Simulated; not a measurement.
# One shape, several levels: triplet H2

Aim: a comparison of 6 runs (UB3LYP/6-31G*, U-wB97X/aug-cc-pVTZ, UBHLYP/aug-cc-pVTZ, UHSE06/aug-cc-pVTZ, UPBE-QIDH/aug-cc-pVTZ, RPA@PBE/aug-cc-pVTZ) of triplet H2. 

The results are computed with an electronic-structure code.

13 further runs of the same task are left out: 13 set aside as unsound or not needed.

**Experimental background.**

H₂ is two protons held by a single σ bond made of one electron pair, and its light nuclei make zero-point motion and isotopic mass matter in almost every measured energy. Coulomb explosion imaging of a supersonic jet gives an equilibrium distance of 1.34 a.u., from a Morse fit to the measured potential [9]. This is unusually short against the accepted value of about 1.4 a.u. and is a poor test of a calculated bond length.

The strength of the bond has been measured very precisely in D₂. Laser spectroscopy of a supersonic beam gives an adiabatic ionization energy of 124745.39374 ± 0.00003 cm⁻¹ between rovibrational ground levels, and a thermochemical cycle then gives D₀ = 36748.36228 ± 0.00003 cm⁻¹ for the centroid of the N = 0 level [5]. The static well depth of D₂ is greater than D₀ by the zero-point energy, roughly 0.19 eV. The static adiabatic ionization energy lies above the measured one by roughly 0.09 eV, because the ion is more weakly bound and has less zero-point energy.

Rotation of H₂ appears in the Raman spectrum of para-enriched gas at about 3 bar and room temperature, with lines at 355 (J = 0→2), 586 (1→3), 812 (2→4) and 1032 cm⁻¹ (3→5) [6]. High in the ground-state well, the v = 11 levels of H₂ with J = 1, 3, 4 and 5 lie at 32937.7554 ± 0.0016, 33186.4791 ± 0.0016, 33380.1025 ± 0.0033 and 33615.5371 ± 0.0018 cm⁻¹ above v = 0, J = 0; they were extracted from two-photon EF–X transitions using known EF level energies [7]. They test the anharmonic part of the potential, not a harmonic frequency.

Electronic excitation weakens the bond. In VUV absorption of D₂, the B state has its v = 0 and v = 1 levels (J = 0) at 90633.47 and 91575.79 cm⁻¹ above the ground level, each ± 0.03 cm⁻¹ [4], a much smaller vibrational spacing than in the ground state. The C ¹Πᵤ⁻ level with v = 0, J = 1 lies at 99424.672 ± 0.006 cm⁻¹, an earlier laser value quoted in [4]. The Q(1) line of the D–X (0,0) band of D₂ is at 113162.66 ± 0.06 cm⁻¹ [8].

Electron energy loss shows broader envelopes. Fits averaged over beam energies of 14–25 keV put the main excitation peak at 12.67 ± 0.02 eV in H₂ and 12.80 ± 0.04 eV in D₂, for gas at about 30 K [2]. A fit with three excitation peaks at 18.6 keV, on gas with 96 % D₂, gives 11.793 ± 0.020, 12.730 ± 0.005 and 14.875 ± 0.011 eV [3]. The two D₂ values near 12.8 eV are not the same quantity: the first is the only excitation peak in its fit, the second is one of three.

The closed shell interacts only weakly with rare gases. At room temperature, the second virial coefficient of the deuteron shielding of dilute D₂, after subtraction of an estimated bulk susceptibility term, is −0.55 ± 0.20 in He, 0.27 ± 0.09 in Ne and −3.78 ± 0.62 ppm mL/mol in Ar [1]. The Ne value is a small difference of two large terms and is opposite in sign to the calculated −0.38 ppm mL/mol, so its sign is not secure.

Sources

[1] "Weak intermolecular interactions in gas-phase NMR" (2011, arXiv:1107.5261)
[2] "Electron scattering on hydrogen and deuterium molecules at 14-25 keV by the "Troitsk nu-mass" experiment" (2016, arXiv:1603.04243)
[3] "Precision measurement of the electron energy-loss function in tritium and deuterium gas for the KATRIN experiment" (2021, arXiv:2105.06930)
[4] "VUV Fourier-transform absorption study of the Lyman and Werner bands in D2" (2012, arXiv:1204.3024)
[5] "Improved Ionization and Dissociation Energies of the Deuterium Molecule" (2022, arXiv:2202.00532)
[6] "Reconversion of Parahydrogen Gas in Surfactant-Coated Glass NMR Tubes" (2023, doi:10.3390/molecules28052329)
[7] "Precision measurements and test of molecular theory in highly excited vibrational states of H2 (v = 11)" (2016, doi:10.1007/s00340-016-6570-1)
[8] "VUV Spectroscopic Study of the D^1\Pi State of Molecular Deuterium" (2013, arXiv:1301.0415)
[9] "Determination of the He-He, Ne-Ne, Ar-Ar, and H$_{2}$ interaction potential by wave function imaging" (2018, arXiv:1802.02787)

The runs below aren't set against these values.

## Step 1: The system as given

H2: 2 atoms, total charge 0, spin state triplet. SMILES of the parent species: `[H][H]`. Geometry: relaxed at PBE0-D4/def2-TZVP. That shape belongs to the parent species and isn't relaxed for this state.

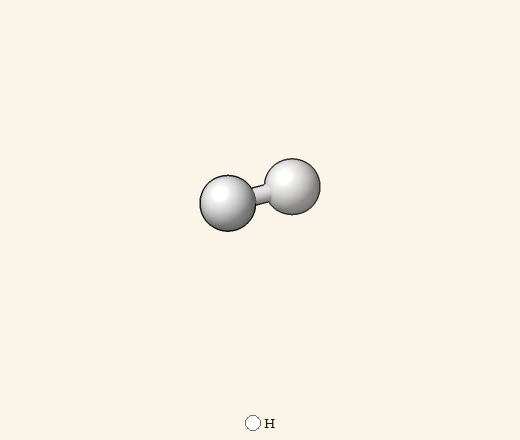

Viewed from a chosen angle; hydrogen white.

## Step 2: A single-point energy at UB3LYP/6-31G(d) (spherical functions) (run 1)

in.yaml

```yaml
crystal:
  periodic: [false, false, false]
  atoms:
    - {symbol: H, position_ang: [0.319300, -0.099200, 0.165500]}
    - {symbol: H, position_ang: [-0.319300, 0.099200, -0.165500]}
basis:
  gaussian: {orbitals: "6-31G*"}
accuracy: high
magnetization: {spin_polarized: true, initial_magnetization: 2}
output: {orbitals: {seedname: orbitals}}
hamiltonian: {xc: {name: B3LYP}}
```

Command:

```bash
dft run in.yaml --threads 1 --pin off --max-ram 3480MiB --events-out events.jsonl --progress --plain --runs-dir runs
```

What it wrote:

```text
Warning: RAYON_NUM_THREADS=1 ignored (pool sized by the plan → 1); use --threads N
Functional definition: B3LYP
  name "B3LYP"
  parameter a0 = 0.2
  parameter ax = 0.72
  parameter ac = 0.81
  exchange = (1 - a0 - ax)*slater_x + ax*b88_x + a0*exact_x
  correlation = (1 - ac)*vwn_rpa_c + ac*lyp_c
74 factors; integrals over basis functions are off by at most 6.0e-9 eV
mean field evaluation 1: about -20.9212 eV, gradient 1.9e0 eV
mean field evaluation 2: about -20.9527 eV, gradient 1.4e-1 eV
mean field evaluation 4: about -20.9504 eV, gradient 1.5e-1 eV
mean field evaluation 8: about -20.9506 eV, gradient 4.1e-7 eV
mean field -20.95063057 eV, -0.7699214727 hartree, gradient 2.2e-8 eV, S^2 2.000000; 0 other end points of the search recorded, 0 dependent functions left out
reference -20.95065354 eV, -0.7699223166 hartree; 2, 0 occupied and 2, 4 virtual orbitals, 74 factors
Total energy: -20.95065354 eV, -0.7699223166 hartree
```

Wall time 0.14 s (1 thread of Intel Xeon Platinum 8488C (Sapphire Rapids), shared host).

## Step 3: A single-point energy at U-wB97X/aug-cc-pVTZ (run 2)

in.yaml

```yaml
crystal:
  periodic: [false, false, false]
  atoms:
    - symbol: H
      position_ang: [0.319300, -0.099200, 0.165500]
    - symbol: H
      position_ang: [-0.319300, 0.099200, -0.165500]
basis:
  gaussian:
    orbitals: aug-cc-pVTZ
output: {orbitals: {seedname: orbitals}}
magnetization:
  spin_polarized: true
  initial_magnetization: 2
accuracy: high
hamiltonian:
  xc: {name: wB97X}
```

Command:

```bash
dft run in.yaml --threads 1 --pin off --max-ram 3480MiB --events-out events.jsonl --progress --plain --runs-dir runs
```

What it wrote (excerpt; [...] marks lines left out):

```text
Warning: RAYON_NUM_THREADS=1 ignored (pool sized by the plan → 1); use --threads N
Functional definition: wB97X
  name "wB97X"
[...]
      + exact_x_lr(omega)
[...]
      + integral(e_c_pw_opposite_spin*poly(b97_u_opposite, 1, cos1, cos2, cos3, cos4))
520 factors; integrals over basis functions are off by at most 2.4e-9 eV
159 factors; integrals over basis functions are off by at most 2.1e-9 eV
[...]
mean field -21.44317549 eV, -0.7880221645 hartree, gradient 1.1e-8 eV, S^2 2.000000; 0 other end points of the search recorded, 0 dependent functions left out
reference -21.44317589 eV, -0.7880221791 hartree; 2, 0 occupied and 44, 46 virtual orbitals, 520 factors
Total energy: -21.44317589 eV, -0.7880221791 hartree
```

Run time: 2.1 s. Hardware: 1 thread of Intel Xeon Platinum 8488C (Sapphire Rapids), shared host; peak memory 0.18 GiB.

Runs 3 to 5 aren't shown in full; the table further down has their settings and results.

## Step 4: The energy at RPA@PBE/aug-cc-pVTZ (run 6)

molecule.yaml

```yaml
basis:
  gaussian: {orbitals: aug-cc-pVTZ}
crystal:
  periodic: [false, false, false]
  atoms:
    - symbol: H
      position_ang: [0.319300, -0.099200, 0.165500]
    - symbol: H
      position_ang: [-0.319300, 0.099200, -0.165500]
magnetization: {spin_polarized: true, initial_magnetization: 2}
hamiltonian: {xc: pbe}
correlation: {method: rpa, frozen_orbitals: {H: 0}}
accuracy: high
```

Command:

```bash
dft run molecule.yaml --threads 1 --pin off --max-ram 3480MiB --events-out events.jsonl --progress --plain --runs-dir runs
```

What it wrote:

```text
Warning: RAYON_NUM_THREADS=1 ignored (pool sized by the plan → 1); use --threads N
Functional definition: PBE
  name "PBE"
  parameter kappa = 0.804
  parameter beta = 0.06672455060314922
  exchange = pbe_x(kappa = kappa, mu = beta*pi^2/3)
  correlation = pbe_c(beta = beta)
520 factors; integrals over basis functions are off by at most 2.4e-9 eV
mean field evaluation 1: about -21.6449 eV, gradient 1.3e0 eV
mean field evaluation 2: about -21.6395 eV, gradient 1.3e0 eV
mean field evaluation 4: about -21.6570 eV, gradient 1.1e-1 eV
mean field evaluation 8: about -21.6571 eV, gradient 1.8e-4 eV
mean field evaluation 16: about -21.6571 eV, gradient 2.1e-9 eV
mean field -21.65705418 eV, -0.7958820615 hartree, gradient 6.1e-9 eV, S^2 2.000000; 0 other end points of the search recorded, 0 dependent functions left out
reference -21.19395549 eV, -0.7788634984 hartree; 2, 0 occupied and 44, 46 virtual orbitals, 520 factors
Total energy: -22.39927258 eV, -0.8231580846 hartree
```

Wall time 0.65 s (1 thread of Intel Xeon Platinum 8488C (Sapphire Rapids), shared host).

## Step 5: Overview of the runs

```csv
run,level,frozen core orbitals,energy (Eh),HOMO energy (eV),⟨S²⟩,wall time
1,UB3LYP/6-31G* (spherical functions),–,-0.769922,-1.99,2.000,0.14 s
2,U-wB97X/aug-cc-pVTZ,–,-0.788022,-5.27,2.000,2.1 s
3,UBHLYP/aug-cc-pVTZ,–,-0.783715,-4.06,2.000,0.53 s
4,UHSE06/aug-cc-pVTZ,–,-0.794929,-3.01,2.000,0.63 s
5,UPBE-QIDH/aug-cc-pVTZ,0,-0.791565,-4.88,2.000,0.52 s
6,RPA@PBE/aug-cc-pVTZ,0,-0.823158,–,2.000,0.65 s
```

## Step 6: Summary of results

| quantity | value |
| --- | --- |
| run 6: total energy | -0.82316 Eh |
| run 6: RPA correlation energy | -44.3 mEh |
| run 6: ⟨S²⟩ of the reference determinant | 2.000 |

In words: Totals of different functionals can't be ranked against each other. All runs together took 4.6 s, the longest 2.1 s.
